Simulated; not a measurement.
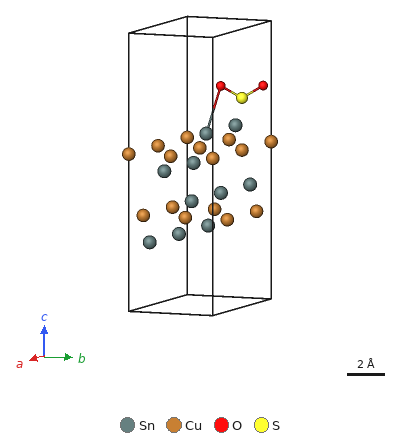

Figure 1. The structure as given in the input (ball-and-stick view of the cell of the calculation, with the vacuum cut short, seen slightly off an axis). An atom can appear more than once, as a periodic image.

**Geometry relaxation, with input and output: Cu8Sn8SO2 (part 1 of 5)**

System: Cu8Sn8SO2 (slab, 19 atoms in the cell).
Method: DFT PBE+D3(BJ), scalar-relativistic, plane waves, PAW, no spin polarisation.

The structure derives from an entry of the Crystallography Open Database. The input holds or restrains some coordinates. Forces given for the steps count only the free coordinates. It belongs to a series of runs on one base structure; here: 1 SO2 a cell, donor, over a top Cu site.

## Input file
```yaml
crystal:
  lattice:
    - [8.2577541742, 0.0, 0.0]
    - [0.0, 4.992018939, 0.0]
    - [0.0, 0.0, 24.6323207442]
  atoms:
    - { symbol: Sn, position: [0.5, 0.25, 0.3247765439] }
    - { symbol: Sn, position: [0.0, 0.25, 0.3247765439] }
    - { symbol: Cu, position: [0.25, 0.0, 0.3731643577] }
    - { symbol: Cu, position: [0.75, 0.0, 0.3731643577] }
    - { symbol: Cu, position: [0.25, 0.5, 0.3731643577] }
    - { symbol: Cu, position: [0.75, 0.5, 0.3731643577] }
    - { symbol: Sn, position: [0.5, 0.75, 0.4215521714] }
    - { symbol: Sn, position: [0.0, 0.75, 0.4215521714] }
    - { symbol: Sn, position: [0.75, 0.25, 0.4746042992] }
    - { symbol: Sn, position: [0.25, 0.25, 0.4746042992] }
    - { symbol: Cu, position: [0.5, 0.0007008099, 0.5199553796] }
    - { symbol: Cu, position: [0.0, 0.0007008099, 0.5199553796] }
    - { symbol: Cu, position: [0.5, 0.4992991901, 0.5199553796] }
    - { symbol: Cu, position: [0.0, 0.4992991901, 0.5199553796] }
    - { symbol: Sn, position: [0.75, 0.75, 0.5636903261] }
    - { symbol: Sn, position: [0.25, 0.75, 0.5636903261] }
    - { symbol: O, position: [0.5647523178, -0.2067272358, 0.6640787558] }
    - { symbol: S, position: [0.5, 0.0007008099, 0.6367650485] }
    - { symbol: O, position: [0.4352476822, 0.2081288557, 0.6640787558] }
basis:
  ecutwfc: 420
kpoints:
  mp_grid: { grid: [3, 4, 1] }
hamiltonian:
  xc: pbe
  dispersion: d3bj
scf:
  occupations: { method: gaussian, width: 0.1 }
output:
  forces: true
  eigenvalues: true
  write_density: true
  write_potential: true
  elf: true
  volumetric_format: npy
relax:
  adjacent_minimum: "off"
  f_tol: 0.04
  max_steps: 100
  constraints: [{ sites: [0, 1, 2, 3, 4, 5, 6, 7] }]
efield:
  axis: 3
  dipole_correction: true
  ramp_width: 0.04
```

Machine: 4 threads of Intel Xeon (Granite Rapids), 32 GiB of memory available, shared host.

Command:
```bash
dft run input.yaml --threads 4 --pin off --max-ram 10240MiB --backend cpu --events-out ev --progress --plain --runs-dir out
```

## What the program printed
```
Engine: dft, x86_64-unknown-linux-gnu
Pseudopotentials: kind: paw
Pseudopotential: Sn, paw, valence charge 14, recommended cutoff 420 eV (normal), Sn.paw
Pseudopotential: Cu, paw, valence charge 19, recommended cutoff 420 eV (normal), Cu.paw
Pseudopotential: O, paw, valence charge 6, recommended cutoff 420 eV (normal), O.paw
Pseudopotential: S, paw, valence charge 6, recommended cutoff 420 eV (normal), S.paw
Functional definition: PBE
  parameter kappa = 0.804
  parameter beta = 0.06672455060314922
  exchange = pbe_x(kappa = kappa, mu = beta*pi^2/3)
  correlation = pbe_c(beta = beta)
Crystal: 19 atoms, lattice volume = 1015.415 Å³
Basis set: ecut = 420 eV, 19841 PW (Γ), exchange–correlation on 120×72×360 points (8 copies of the dense FFT grid, shifted against one another)
Bands: 170, of which v1, the nominal top of the filled ones, is band 141 counted from 1 (140 counted from 0)
Symmetry: 1 space group operations
Space group: P1 (ITA 1), of the structure as read, at distance tolerance 1.0e-4 Å
k-points: 7 of 12 (time reversal used)
Non-local potential: Sn, projectors of the file, l = 0: 2, l = 1: 2, l = 2: 2, l = 3: 2
Non-local potential: Cu, projectors of the file, l = 0: 3, l = 1: 2, l = 2: 3, l = 3: 1
Non-local potential: O, projectors of the file, l = 0: 2, l = 1: 2, l = 2: 1
Non-local potential: S, projectors of the file, l = 0: 2, l = 1: 2, l = 2: 2
PAW form: soft (Blöchl's): semilocal exchange-correlation on the pseudo side does not see the compensation charge
PAW one-centre angular grid: Sn, 590 points (default); XC on 64 Gauss nodes
PAW one-centre angular grid: Cu, 590 points (default); XC on 64 Gauss nodes
PAW one-centre angular grid: O, 110 points (default); XC on 64 Gauss nodes
PAW one-centre angular grid: S, 110 points (default); XC on 64 Gauss nodes
Initial density: superposition of atomic densities (neutral atoms: chi_scale 0, normalization atom), corrected by the library's trained network
Initial wavefunctions: pseudopotential atomic-orbital guess
Functional: x = pbe(κ = 0.804, μ = 0.2195149727645171), c = pbe(β = 0.06672455060314922)
SCF iter   1: F=—  HF=-103230.394035 eV  |F-HF|=—  |Δ(HF+E_count)|=         —  Δρ=2.82e-3  dr2=1.80e-1  ethr=1.77e-3  p=-0.232 e·Å  D=-4.13e-2 V/Å  ΔV_dip=1.02 eV  dr2_dipole=4.14e-2  V_vac-E_F(+/−)=5.17/4.15 eV  ⟨swp⟩=7.7  Hψ=5918  notcnv=0  defer=68
efield: sawtooth ramp at fractional position 0.9744 (placed from the atoms, in the widest stretch of the axis that holds none; the zero of the levels goes with the place), width 0.0400; the density the first Hamiltonian is built on has a dipole p = -0.232 e·Å; the dipole correction subtracts the counter field D = -4.13e-2 V/Å, which shifts the + side's vacuum level by +1.02 eV against the − side's; the planar-averaged density in the ramp window peaks in size at 1.6e-5 e/Å³
preconditioner: auto → LDOS  [metal: Δε(μ)=0.046 eV  Ē_g=14.286 eV  σ=0.100 eV  W_gap=0.25  n_scr=186 (ndim 8)  ℏωp=17.2 eV  f_vac=0.615  D(μ)=9.34/eV (n_scr^D=34)  β→1.0]
SCF iter   2: F=—  HF=-103230.372670 eV  |F-HF|=—  |Δ(HF+E_count)|=   2.14e-2  Δρ=1.72e-3  dr2=2.54e-2  ethr=6.38e-5  p=-0.251 e·Å  D=-4.47e-2 V/Å  ΔV_dip=1.10 eV  dr2_dipole=1.01e-3  V_vac-E_F(+/−)=5.31/4.20 eV  ⟨swp⟩=2.0  Hψ=2186  notcnv=0  defer=129
SCF iter   3: F=—  HF=-103230.377352 eV  |F-HF|=—  |Δ(HF+E_count)|=   4.68e-3  Δρ=2.32e-3  dr2=3.63e-2  ethr=8.99e-6  p=-0.238 e·Å  D=-4.24e-2 V/Å  ΔV_dip=1.05 eV  dr2_dipole=8.96e-4  V_vac-E_F(+/−)=5.25/4.21 eV  ⟨swp⟩=2.0  Hψ=2050  notcnv=0  defer=129
SCF iter   4: F=—  HF=-103230.371563 eV  |F-HF|=—  |Δ(HF+E_count)|=   5.79e-3  Δρ=9.20e-4  dr2=5.59e-3  ethr=8.99e-6  p=-0.236 e·Å  D=-4.20e-2 V/Å  ΔV_dip=1.04 eV  dr2_dipole=8.01e-5  V_vac-E_F(+/−)=5.24/4.21 eV  ⟨swp⟩=2.0  Hψ=2031  notcnv=0  defer=129
SCF iter   5: F=—  HF=-103230.370547 eV  |F-HF|=—  |Δ(HF+E_count)|=   1.02e-3  Δρ=2.07e-4  dr2=3.06e-4  ethr=1.98e-6  p=-0.235 e·Å  D=-4.19e-2 V/Å  ΔV_dip=1.03 eV  dr2_dipole=1.78e-5  V_vac-E_F(+/−)=5.24/4.21 eV  ⟨swp⟩=2.0  Hψ=2037  notcnv=0  defer=124
SCF iter   6: F=—  HF=-103230.370567 eV  |F-HF|=—  |Δ(HF+E_count)|=   1.94e-5  Δρ=9.32e-5  dr2=6.13e-5  ethr=1.08e-7  p=-0.235 e·Å  D=-4.18e-2 V/Å  ΔV_dip=1.03 eV  dr2_dipole=1.37e-6  V_vac-E_F(+/−)=5.24/4.21 eV  ⟨swp⟩=3.0  Hψ=2229  notcnv=0  defer=124
SCF iter   7: F=-103230.370584 eV  HF=-103230.370582 eV  |F-HF|=1.73e-6  |Δ(HF+E_count)|=   1.54e-5  Δρ=3.05e-5  dr2=9.53e-6  ethr=1.42e-8  p=-0.235 e·Å  D=-4.18e-2 V/Å  ΔV_dip=1.03 eV  dr2_dipole=4.18e-7  V_vac-E_F(+/−)=5.24/4.21 eV  ⟨swp⟩=29.9  Hψ=14760  notcnv=0
SCF 1 converged in 7 iterations: F = -103230.370584 eV  dr2 = 9.53e-6
  greatest PAW one-centre occupation: 1.000 electrons in one spin orbital (limit 2), on the Cu atom at site 10 (counted from 0), in its partial waves of l = 0
relax step   1: F+E_penalty+E_count = -103230.37058396 eV  Δ(F+E_penalty+E_count) = +0.000e0 eV  max|allowed force component| = 8.943e0 eV/Å  Δτ_max = 0.0000 Å  (7 SCF iters, dr2 threshold 4.00e-5 eV, accepted)
Initial density: handed on by an earlier stage of this run
Initial wavefunctions: those handed on with the density
iter 1 solved again at ethr=1.86e-4 eV; its pass at ethr=3.10e-3 eV (dr2=5.25e-1 eV) is discarded
SCF iter   1: F=—  HF=-103231.500032 eV  |F-HF|=—  |Δ(HF+E_count)|=         —  Δρ=9.23e-3  dr2=5.27e-1  ethr=1.86e-4  p=-0.235 e·Å  D=-4.18e-2 V/Å  ΔV_dip=1.03 eV  dr2_dipole=2.48e-2  V_vac-E_F(+/−)=5.24/4.21 eV  ⟨swp⟩=2.0  Hψ=4870  notcnv=0  defer=130
efield: sawtooth ramp at fractional position 0.9744 (handed on by an earlier solve), width 0.0400; the density the first Hamiltonian is built on has a dipole p = -0.235 e·Å; the dipole correction subtracts the counter field D = -4.18e-2 V/Å, which shifts the + side's vacuum level by +1.03 eV against the − side's; the planar-averaged density in the ramp window peaks in size at 8.1e-6 e/Å³
preconditioner: auto → LDOS  [metal: Δε(μ)=0.084 eV  Ē_g=14.212 eV  σ=0.100 eV  W_gap=0.39  n_scr=186 (ndim 8)  ℏωp=17.2 eV  f_vac=0.613  D(μ)=7.55/eV (n_scr^D=22)  β→1.0]
SCF iter   2: F=—  HF=-103231.399234 eV  |F-HF|=—  |Δ(HF+E_count)|=   1.01e-1  Δρ=4.24e-3  dr2=1.86e-1  ethr=1.86e-4  p=-0.378 e·Å  D=-6.74e-2 V/Å  ΔV_dip=1.66 eV  dr2_dipole=8.62e-3  V_vac-E_F(+/−)=5.86/4.20 eV  ⟨swp⟩=3.0  Hψ=2007  notcnv=0  defer=130
SCF iter   3: F=—  HF=-103231.339983 eV  |F-HF|=—  |Δ(HF+E_count)|=   5.93e-2  Δρ=2.16e-3  dr2=2.92e-2  ethr=6.61e-5  p=-0.330 e·Å  D=-5.87e-2 V/Å  ΔV_dip=1.45 eV  dr2_dipole=3.97e-5  V_vac-E_F(+/−)=5.65/4.20 eV  ⟨swp⟩=2.3  Hψ=2195  notcnv=0  defer=143
SCF iter   4: F=—  HF=-103231.334978 eV  |F-HF|=—  |Δ(HF+E_count)|=   5.01e-3  Δρ=9.49e-4  dr2=5.35e-3  ethr=1.04e-5  p=-0.328 e·Å  D=-5.84e-2 V/Å  ΔV_dip=1.44 eV  dr2_dipole=6.48e-6  V_vac-E_F(+/−)=5.65/4.21 eV  ⟨swp⟩=2.0  Hψ=2032  notcnv=0  defer=143
SCF iter   5: F=—  HF=-103231.334105 eV  |F-HF|=—  |Δ(HF+E_count)|=   8.73e-4  Δρ=2.18e-4  dr2=3.14e-4  ethr=1.90e-6  p=-0.327 e·Å  D=-5.83e-2 V/Å  ΔV_dip=1.44 eV  dr2_dipole=2.63e-6  V_vac-E_F(+/−)=5.64/4.21 eV  ⟨swp⟩=2.0  Hψ=1968  notcnv=0  defer=143
SCF iter   6: F=—  HF=-103231.334107 eV  |F-HF|=—  |Δ(HF+E_count)|=   2.00e-6  Δρ=1.07e-4  dr2=8.26e-5  ethr=3.55e-8  p=-0.328 e·Å  D=-5.85e-2 V/Å  ΔV_dip=1.44 eV  dr2_dipole=8.81e-9  V_vac-E_F(+/−)=5.65/4.21 eV  ⟨swp⟩=25.4  Hψ=13679  notcnv=0
SCF iter   7: F=-103231.334111 eV  HF=-103231.334110 eV  |F-HF|=6.97e-7  |Δ(HF+E_count)|=   3.19e-6  Δρ=3.35e-5  dr2=1.35e-5  ethr=2.93e-8  p=-0.329 e·Å  D=-5.85e-2 V/Å  ΔV_dip=1.44 eV  dr2_dipole=3.74e-8  V_vac-E_F(+/−)=5.65/4.21 eV  ⟨swp⟩=17.9  Hψ=12623  notcnv=0
SCF 2 converged in 7 iterations: F = -103231.334111 eV  dr2 = 1.35e-5
[... from here on the iterations of each SCF are left out, up to the last one ...]
relax step   2: F+E_penalty+E_count = -103231.33411069 eV  Δ(F+E_penalty+E_count) = -9.635e-1 eV  max|allowed force component| = 3.072e0 eV/Å  Δτ_max = 0.1950 Å  (7 SCF iters, dr2 threshold 1.00e-4 eV, accepted)
[... from here on the SCF iterations and repeated set-up lines of each step are left out, up to the last step ...]
SCF 3 converged in 6 iterations: F = -103231.554941 eV  dr2 = 2.30e-5
relax step   3: F+E_penalty+E_count = -103231.55494074 eV  Δ(F+E_penalty+E_count) = -2.208e-1 eV  max|allowed force component| = 9.032e-1 eV/Å  Δτ_max = 0.1949 Å  (6 SCF iters, dr2 threshold 1.00e-4 eV, accepted)
SCF 4 converged in 7 iterations: F = -103231.574763 eV  dr2 = 1.66e-5
relax step   4: F+E_penalty+E_count = -103231.57476343 eV  Δ(F+E_penalty+E_count) = -1.982e-2 eV  max|allowed force component| = 9.397e-1 eV/Å  Δτ_max = 0.1940 Å  (7 SCF iters, dr2 threshold 7.05e-5 eV, accepted)
SCF 5 converged in 6 iterations: F = -103231.503543 eV  dr2 = 3.72e-5
relax step   5: F+E_penalty+E_count = -103231.50354341 eV  Δ(F+E_penalty+E_count) = +7.122e-2 eV  max|allowed force component| = 2.065e0 eV/Å  Δτ_max = 0.1965 Å  (6 SCF iters, dr2 threshold 7.63e-5 eV, rejected (line search))
SCF 6 converged in 12 iterations: F = -103231.603044 eV  dr2 = 1.02e-9
relax step   6: F+E_penalty+E_count = -103231.60304376 eV  Δ(F+E_penalty+E_count) = -2.828e-2 eV  max|allowed force component| = 4.923e-1 eV/Å  Δτ_max = 0.0982 Å  (12 SCF iters, accepted)
SCF 7 converged in 5 iterations: F = -103231.618836 eV  dr2 = 2.22e-5
relax step   7: F+E_penalty+E_count = -103231.61883634 eV  Δ(F+E_penalty+E_count) = -1.579e-2 eV  max|allowed force component| = 8.938e-2 eV/Å  Δτ_max = 0.0981 Å  (5 SCF iters, dr2 threshold 6.65e-5 eV, accepted)
SCF 8 converged in 9 iterations: F = -103231.633603 eV  dr2 = 5.19e-8
relax step   8: F+E_penalty+E_count = -103231.63360312 eV  Δ(F+E_penalty+E_count) = -1.477e-2 eV  max|allowed force component| = 6.629e-2 eV/Å  Δτ_max = 0.1463 Å  (9 SCF iters, accepted)
SCF 9 converged in 9 iterations: F = -103231.651288 eV  dr2 = 9.23e-8
relax step   9: F+E_penalty+E_count = -103231.65128807 eV  Δ(F+E_penalty+E_count) = -1.768e-2 eV  max|allowed force component| = 2.771e-1 eV/Å  Δτ_max = 0.1950 Å  (9 SCF iters, accepted)
SCF 10 converged in 6 iterations: F = -103231.665420 eV  dr2 = 1.22e-5
relax step  10: F+E_penalty+E_count = -103231.66542013 eV  Δ(F+E_penalty+E_count) = -1.413e-2 eV  max|allowed force component| = 5.937e-1 eV/Å  Δτ_max = 0.1969 Å  (6 SCF iters, dr2 threshold 4.22e-5 eV, accepted)
SCF 11 converged in 6 iterations: F = -103231.677008 eV  dr2 = 5.31e-6
relax step  11: F+E_penalty+E_count = -103231.67700788 eV  Δ(F+E_penalty+E_count) = -1.159e-2 eV  max|allowed force component| = 7.028e-1 eV/Å  Δτ_max = 0.1943 Å  (6 SCF iters, dr2 threshold 1.00e-4 eV, accepted)
SCF 12 converged in 6 iterations: F = -103231.708619 eV  dr2 = 1.15e-5
relax step  12: F+E_penalty+E_count = -103231.70861912 eV  Δ(F+E_penalty+E_count) = -3.161e-2 eV  max|allowed force component| = 9.193e-2 eV/Å  Δτ_max = 0.2000 Å  (6 SCF iters, dr2 threshold 1.00e-4 eV, accepted)
SCF 13 converged in 9 iterations: F = -103231.721576 eV  dr2 = 2.15e-8
relax step  13: F+E_penalty+E_count = -103231.72157587 eV  Δ(F+E_penalty+E_count) = -1.296e-2 eV  max|allowed force component| = 3.818e-1 eV/Å  Δτ_max = 0.1338 Å  (9 SCF iters, accepted)
SCF 14 converged in 8 iterations: F = -103231.695491 eV  dr2 = 7.85e-7
relax step  14: F+E_penalty+E_count = -103231.69549134 eV  Δ(F+E_penalty+E_count) = +2.608e-2 eV  max|allowed force component| = 1.625e0 eV/Å  Δτ_max = 0.1951 Å  (8 SCF iters, dr2 threshold 9.11e-6 eV, rejected (line search))
SCF 15 converged in 9 iterations: F = -103231.746758 eV  dr2 = 3.25e-8
relax step  15: F+E_penalty+E_count = -103231.74675846 eV  Δ(F+E_penalty+E_count) = -2.518e-2 eV  max|allowed force component| = 3.560e-1 eV/Å  Δτ_max = 0.0931 Å  (9 SCF iters, accepted)
SCF 16 converged in 6 iterations: F = -103231.764318 eV  dr2 = 5.76e-6
relax step  16: F+E_penalty+E_count = -103231.76431769 eV  Δ(F+E_penalty+E_count) = -1.756e-2 eV  max|allowed force component| = 4.902e-1 eV/Å  Δτ_max = 0.0975 Å  (6 SCF iters, dr2 threshold 1.00e-4 eV, accepted)
SCF 17 converged in 6 iterations: F = -103231.774515 eV  dr2 = 1.26e-5
relax step  17: F+E_penalty+E_count = -103231.77451547 eV  Δ(F+E_penalty+E_count) = -1.020e-2 eV  max|allowed force component| = 2.581e-1 eV/Å  Δτ_max = 0.1458 Å  (6 SCF iters, dr2 threshold 1.00e-4 eV, accepted)
SCF 18 converged in 6 iterations: F = -103231.781775 eV  dr2 = 7.58e-6
relax step  18: F+E_penalty+E_count = -103231.78177463 eV  Δ(F+E_penalty+E_count) = -7.259e-3 eV  max|allowed force component| = 1.873e-1 eV/Å  Δτ_max = 0.1342 Å  (6 SCF iters, dr2 threshold 1.85e-5 eV, accepted)
SCF 19 converged in 6 iterations: F = -103231.787659 eV  dr2 = 3.07e-6
relax step  19: F+E_penalty+E_count = -103231.78765861 eV  Δ(F+E_penalty+E_count) = -5.884e-3 eV  max|allowed force component| = 5.146e-2 eV/Å  Δτ_max = 0.1439 Å  (6 SCF iters, dr2 threshold 9.73e-6 eV, accepted)
SCF 20 converged in 10 iterations: F = -103231.797787 eV  dr2 = 1.62e-8
relax step  20: F+E_penalty+E_count = -103231.79778695 eV  Δ(F+E_penalty+E_count) = -1.013e-2 eV  max|allowed force component| = 6.289e-1 eV/Å  Δτ_max = 0.1976 Å  (10 SCF iters, accepted)
SCF 21 converged in 7 iterations: F = -103231.810303 eV  dr2 = 5.45e-6
relax step  21: F+E_penalty+E_count = -103231.81030291 eV  Δ(F+E_penalty+E_count) = -1.252e-2 eV  max|allowed force component| = 7.167e-1 eV/Å  Δτ_max = 0.1951 Å  (7 SCF iters, dr2 threshold 2.99e-5 eV, accepted)
SCF 22 converged in 7 iterations: F = -103231.848409 eV  dr2 = 2.13e-5
relax step  22: F+E_penalty+E_count = -103231.84840866 eV  Δ(F+E_penalty+E_count) = -3.811e-2 eV  max|allowed force component| = 6.551e-1 eV/Å  Δτ_max = 0.1902 Å  (7 SCF iters, dr2 threshold 1.00e-4 eV, accepted)
SCF 23 converged in 7 iterations: F = -103231.884786 eV  dr2 = 8.39e-6
relax step  23: F+E_penalty+E_count = -103231.88478644 eV  Δ(F+E_penalty+E_count) = -3.638e-2 eV  max|allowed force component| = 6.411e-1 eV/Å  Δτ_max = 0.1953 Å  (7 SCF iters, dr2 threshold 1.00e-4 eV, accepted)
SCF 24 converged in 7 iterations: F = -103231.958021 eV  dr2 = 7.65e-6
relax step  24: F+E_penalty+E_count = -103231.95802081 eV  Δ(F+E_penalty+E_count) = -7.323e-2 eV  max|allowed force component| = 6.978e-1 eV/Å  Δτ_max = 0.1950 Å  (7 SCF iters, dr2 threshold 1.00e-4 eV, accepted)
SCF 25 converged in 7 iterations: F = -103232.029369 eV  dr2 = 4.78e-6
relax step  25: F+E_penalty+E_count = -103232.02936897 eV  Δ(F+E_penalty+E_count) = -7.135e-2 eV  max|allowed force component| = 2.925e-1 eV/Å  Δτ_max = 0.1952 Å  (7 SCF iters, dr2 threshold 1.00e-4 eV, accepted)
SCF 26 converged in 7 iterations: F = -103232.085478 eV  dr2 = 5.19e-6
relax step  26: F+E_penalty+E_count = -103232.08547808 eV  Δ(F+E_penalty+E_count) = -5.611e-2 eV  max|allowed force component| = 2.275e-1 eV/Å  Δτ_max = 0.1944 Å  (7 SCF iters, dr2 threshold 1.50e-5 eV, accepted)
SCF 27 converged in 7 iterations: F = -103232.118319 eV  dr2 = 6.08e-6
relax step  27: F+E_penalty+E_count = -103232.11831883 eV  Δ(F+E_penalty+E_count) = -3.284e-2 eV  max|allowed force component| = 5.414e-1 eV/Å  Δτ_max = 0.1963 Å  (7 SCF iters, dr2 threshold 9.10e-6 eV, accepted)
SCF 28 converged in 6 iterations: F = -103232.143259 eV  dr2 = 5.75e-5
relax step  28: F+E_penalty+E_count = -103232.14325918 eV  Δ(F+E_penalty+E_count) = -2.494e-2 eV  max|allowed force component| = 4.652e-1 eV/Å  Δτ_max = 0.1772 Å  (6 SCF iters, dr2 threshold 1.00e-4 eV, accepted)
SCF 29 converged in 6 iterations: F = -103232.158442 eV  dr2 = 1.82e-5
relax step  29: F+E_penalty+E_count = -103232.15844239 eV  Δ(F+E_penalty+E_count) = -1.518e-2 eV  max|allowed force component| = 1.433e-1 eV/Å  Δτ_max = 0.1923 Å  (6 SCF iters, dr2 threshold 1.00e-4 eV, accepted)
SCF 30 converged in 8 iterations: F = -103232.167135 eV  dr2 = 1.76e-7
relax step  30: F+E_penalty+E_count = -103232.16713470 eV  Δ(F+E_penalty+E_count) = -8.692e-3 eV  max|allowed force component| = 1.035e-1 eV/Å  Δτ_max = 0.1139 Å  (8 SCF iters, dr2 threshold 1.95e-6 eV, accepted)
SCF 31 converged in 9 iterations: F = -103232.173485 eV  dr2 = 6.61e-8
relax step  31: F+E_penalty+E_count = -103232.17348467 eV  Δ(F+E_penalty+E_count) = -6.350e-3 eV  max|allowed force component| = 1.467e-1 eV/Å  Δτ_max = 0.1715 Å  (9 SCF iters, accepted)
SCF 32 converged in 6 iterations: F = -103232.173678 eV  dr2 = 3.09e-6
relax step  32: F+E_penalty+E_count = -103232.17367806 eV  Δ(F+E_penalty+E_count) = -1.934e-4 eV  max|allowed force component| = 1.681e-1 eV/Å  Δτ_max = 0.0796 Å  (6 SCF iters, dr2 threshold 1.12e-5 eV, accepted)
SCF 33 converged in 5 iterations: F = -103232.175672 eV  dr2 = 6.34e-6
```

Time and hardware: the PBE+D3(BJ) relaxation behind this (19 atoms in its input) needed 14 min of wall time on 4 threads of Intel Xeon 6975P-C (Granite Rapids). The machine was shared, so the time is rough. The program was a development build.
